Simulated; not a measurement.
# Single-point calculation of Al₃Cu₂

System: Al₃Cu₂ (5 atoms in the cell).
Method: DFT, r2SCAN, plane waves, PAW, no spin polarisation.

The structure derives from a Materials Project entry. Figures and captions count atoms from 1; the log counts them from 0 in places.

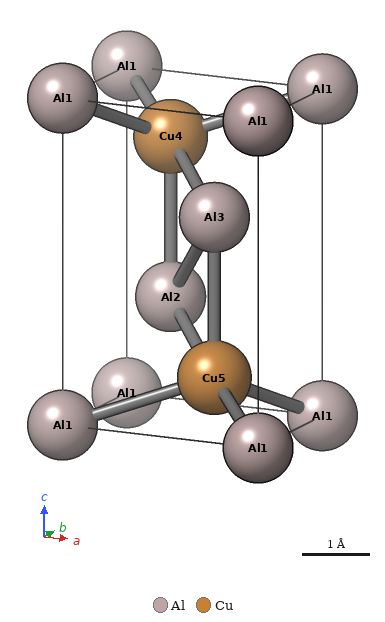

The input geometry (ball-and-stick view of the cell of the calculation, seen slightly off an axis; atoms are numbered from 1 in the order of the input).

Input file:
```yaml
crystal:
  lattice:
    - [4.0597934207, 0.0, 0.0]
    - [-2.0298967104, 3.5158842365, 0.0]
    - [0.0, 0.0, 4.9408742743]
  atoms:
    - { symbol: Al, position: [0.0, 0.0, 0.0] }
    - { symbol: Al, position: [0.3333333333, 0.6666666667, 0.3507638603] }
    - { symbol: Al, position: [0.6666666667, 0.3333333333, 0.6492361397] }
    - { symbol: Cu, position: [0.3333333333, 0.6666666667, 0.8407944438] }
    - { symbol: Cu, position: [0.6666666667, 0.3333333333, 0.1592055562] }
basis:
  ecutwfc: 500
kpoints:
  mp_grid: { grid: [15, 15, 10] }
hamiltonian:
  xc: r2scan
scf:
  occupations: { method: tetrahedron_uncorrected }
  mixing: { algorithm: msr1, beta: 0.1 }
output:
  forces: true
  eigenvalues: true
  stress: true
```

Machine: 1 thread of Arm Neoverse V1, 24 GiB of memory available, shared host.

Command:
```bash
dft run input.yaml --threads 1 --pin off --max-ram 2560MiB --backend cpu --events-out ev --progress --plain --runs-dir out
```

What the program printed:
```
Engine: dft, aarch64-unknown-linux-gnu
Pseudopotentials: kind: paw
Pseudopotential: Al, paw, valence charge 3, recommended cutoff 500 eV (meta_gga), Al.paw
Pseudopotential: Cu, paw, valence charge 19, recommended cutoff 500 eV (meta_gga), Cu.paw
Functional definition: r2SCAN
  parameter k0 = 0.174
  parameter k1 = 0.065
  parameter a1 = 4.9479
  exchange = r2scan_x(k0 = k0, k1 = k1, a1 = a1)
  correlation = r2scan_c
Crystal: 5 atoms, lattice volume = 70.525 Å³
Basis set: ecut = 500 eV, 1825 PW (Γ), exchange–correlation on 120×120×160 points (64 copies of the dense FFT grid, shifted against one another)
Bands: 29, of which v1, the nominal top of the filled ones, is band 24 counted from 1 (23 counted from 0)
Symmetry: 12 space group operations
Space group: P-3m1 (ITA 164), of the structure as read, at distance tolerance 4.1e-5 Å
k-points: 238 of 2250
Non-local potential: Al, projectors of the file, l = 0: 2, l = 1: 2, l = 2: 1
Non-local potential: Cu, projectors of the file, l = 0: 3, l = 1: 2, l = 2: 3, l = 3: 1
PAW form: soft (Blöchl's): semilocal exchange-correlation on the pseudo side does not see the compensation charge
PAW frozen core: Al, regenerated for the run's functional (the file was generated under x = pbe(κ = 0.804, μ = 0.2195149727645171), c = pbe(β = 0.06672455060314922))
PAW frozen core: Cu, regenerated for the run's functional (the file was generated under x = pbe(κ = 0.804, μ = 0.2195149727645171), c = pbe(β = 0.06672455060314922))
PAW one-centre angular grid: Al, 302 points (default); XC on 160 Gauss nodes
PAW one-centre angular grid: Cu, 590 points (default); XC on 160 Gauss nodes
Initial density: superposition of atomic densities (neutral atoms: chi_scale 0, normalization atom), corrected by the library's trained network
Initial wavefunctions: pseudopotential atomic-orbital guess
Functional: x = r2scan, c = r2scan; τ floored in thin density (d = 2e-4 eV/Å³)
SCF iter   1: F=—  HF=-14884.610477 eV  |F-HF|=—  |Δ(HF+E_count)|=         —  Δρ=2.36e-2  dr2=2.66e-1  dr2_τ=2.01e-2  ethr=1.77e-3  ⟨swp⟩=7.3  Hψ=32711  notcnv=0
preconditioner: auto → Kerker (q_TF=auto, 2.550 Å⁻¹)  [metal: no gap  n_scr=22 (ndim 8)  ℏωp=24.6 eV  f_vac=0.000]
SCF iter   2: F=—  HF=-14884.628802 eV  |F-HF|=—  |Δ(HF+E_count)|=   1.83e-2  Δρ=1.56e-2  dr2=1.30e-1  dr2_τ=1.89e-3  ethr=5.65e-4  ⟨swp⟩=2.0  Hψ=9793  notcnv=0  defer=262
SCF iter   3: F=—  HF=-14884.612788 eV  |F-HF|=—  |Δ(HF+E_count)|=   1.60e-2  Δρ=3.76e-3  dr2=1.27e-2  dr2_τ=4.49e-5  ethr=2.77e-4  ⟨swp⟩=2.0  Hψ=10135  notcnv=0  defer=262
SCF iter   4: F=—  HF=-14884.607668 eV  |F-HF|=—  |Δ(HF+E_count)|=   5.12e-3  Δρ=1.61e-3  dr2=1.60e-3  dr2_τ=5.95e-5  ethr=2.71e-5  ⟨swp⟩=2.7  Hψ=11149  notcnv=0  defer=262
SCF iter   5: F=—  HF=-14884.607550 eV  |F-HF|=—  |Δ(HF+E_count)|=   1.18e-4  Δρ=1.41e-3  dr2=9.96e-4  dr2_τ=3.95e-6  ethr=3.40e-6  ⟨swp⟩=3.0  Hψ=11008  notcnv=0  defer=262
SCF iter   6: F=—  HF=-14884.607708 eV  |F-HF|=—  |Δ(HF+E_count)|=   1.58e-4  Δρ=2.55e-4  dr2=4.34e-5  dr2_τ=5.64e-7  ethr=2.12e-6  ⟨swp⟩=2.0  Hψ=11027  notcnv=0  defer=262
SCF iter   7: F=—  HF=-14884.607730 eV  |F-HF|=—  |Δ(HF+E_count)|=   2.17e-5  Δρ=1.17e-4  dr2=8.74e-6  dr2_τ=4.92e-8  ethr=9.23e-8  ⟨swp⟩=2.5  Hψ=11564  notcnv=0  defer=262
SCF iter   8: F=—  HF=-14884.607730 eV  |F-HF|=—  |Δ(HF+E_count)|=   7.12e-7  Δρ=1.42e-5  dr2=2.10e-7  dr2_τ=1.14e-9  ethr=1.86e-8  ⟨swp⟩=2.1  Hψ=11404  notcnv=0  defer=262
SCF iter   9: F=-14884.607730 eV  HF=-14884.607730 eV  |F-HF|=2.79e-8  |Δ(HF+E_count)|=   2.52e-8  Δρ=7.64e-6  dr2=7.28e-8  dr2_τ=1.49e-10  ethr=2.13e-10  ⟨swp⟩=6.3  Hψ=26777  notcnv=0
SCF 1 converged in 9 iterations: F = -14884.607730 eV  dr2 = 7.28e-8
  greatest PAW one-centre occupation: 1.000 electrons in one spin orbital (limit 2), on the Cu atom at site 4 (counted from 0), in its partial waves of l = 0
SCF converged after 9 iterations
Free energy (F): -14884.607730 eV
Harris-Foulkes:  -14884.607730 eV  (|F-HF|=2.79e-8)
Internal energy: -14884.607725 eV  (E = F + TS)
E sigma→0 (E₀):  -14884.607730 eV
Entropy (-TS):   -0.000005 eV (-0.001 meV/atom)
Fermi energy:    11.678639 eV
--- Per-component energies (eV) ---
  E_band       = -970.062039
  E_kinetic    = 673.293851
  E_local      = -11564.840534  (includes V_loc(G=0)·N_el)
  E_nonlocal   = 805.887585
  E_hartree    = 5207.221704
  E_xc         = -282.125072
  E_vxc        = -350.341170  (∫ρ·V_xc dr)
  E_paw        = -4764.308706  (= ΣΔE_a)
  E_vpaw       = -971.402741  (= ΣTr[D̂ρ^β])
  E_aug_tail   = 0.000292  (compensation charges beyond the density's cutoff)
  E_vtau       = 22.870727  (kinetic-family band-sum trace: ∫τ·v_τ [+ j·A + Jᵃ·Aᵃ] dr)
  E_ewald      = -4958.954307
  E_core_change = -0.782540  (= ΣΔE_core)
  E_smearing   = -0.000005  (= −TS)
  E_closure    = -0.000000  (closes the sum)
  Σ components = -14884.607730   (vs F -14884.607730, Δ=0.00e0)
--- Forces (eV/Å), atoms counted from 1 ---
  atom   1  Al    -0.00000000     0.00000000     0.00000000
  atom   2  Al    -0.00000000     0.00000000    -0.00246440
  atom   3  Al     0.00000000    -0.00000000     0.00246440
  atom   4  Cu    -0.00000000     0.00000000     0.01219404
  atom   5  Cu     0.00000000    -0.00000000    -0.01219404
  max |Σ_I F_I| component: 5.20e-18 eV/Å
--- Stress (GPa, compression-positive) ---
        3.888721      -0.000000       0.000000
       -0.000000       3.888721      -0.000000
        0.000000      -0.000000       3.787066
  P = ⅓ Tr σ = 3.8548 GPa (38.548 kbar)
--- Band table (eV; the first three rows and the last of 238) ---
  k-point 0: bands = ["-106.6377", "-106.6361", "-62.4476", "-62.4407", "-62.4366", "-62.4366", "-62.4288", "-62.4288", "-0.3917", "4.8304", "5.4204", "6.0133", "6.0133", "6.3872", "6.3872", "6.9531", "6.9531", "7.3377", "7.3377", "7.8359", "7.8592", "11.4299", "11.4299", "13.1128", "13.1128", "14.7266", "15.1994", "17.5255", "17.5255"]
  k-point 1: bands = ["-106.6377", "-106.6361", "-62.4476", "-62.4407", "-62.4366", "-62.4366", "-62.4288", "-62.4288", "-0.3305", "4.3886", "5.6098", "6.0039", "6.0039", "6.3814", "6.3814", "6.9678", "6.9678", "7.3384", "7.3384", "7.3993", "8.6667", "11.4994", "11.4994", "13.1465", "13.1465", "14.7430", "15.2315", "16.7778", "16.7778"]
  k-point 2: bands = ["-106.6377", "-106.6361", "-62.4476", "-62.4407", "-62.4366", "-62.4366", "-62.4288", "-62.4288", "-0.1492", "3.6224", "5.7858", "5.9808", "5.9808", "6.3653", "6.3653", "7.0092", "7.0092", "7.2004", "7.3369", "7.3369", "9.8055", "11.7051", "11.7051", "13.2405", "13.2405", "14.7884", "15.3223", "15.8327", "15.8327"]
  k-point 237: bands = ["-106.6369", "-106.6369", "-62.4459", "-62.4459", "-62.4379", "-62.4310", "-62.4310", "-62.4277", "4.4482", "4.5331", "4.5331", "4.9813", "4.9813", "5.8225", "6.6421", "6.6429", "6.6429", "7.0480", "7.3262", "7.3262", "7.6422", "7.6904", "7.6904", "9.1414", "16.7982", "17.1785", "17.1785", "18.1319", "18.1319"]
```

Results in brief:

| quantity | value |
| --- | --- |
| outcome | converged |
| space group (tolerance 0.01 Å) | P-3m1 (164) |
| electrons treated | 47 |
| free energy | −14884.6077 eV |
| Fermi energy | 11.679 eV |
| gap on the k-point mesh | none (metallic) |
| pressure | 3.85 GPa |
| largest force (length of the vector) | 0.012 eV/Å |
| wall time | 72 s |
| peak memory | 0.81 GiB |

Settings chosen away from the usual ones: scf.mixing.algorithm set to msr1; scf.mixing.beta set to 0.1; kpoints.mp_grid.grid set to [15, 15, 10] (from [12, 12, 8]); scf.occupations.width removed; scf.occupations.method set to tetrahedron_uncorrected (from gaussian).
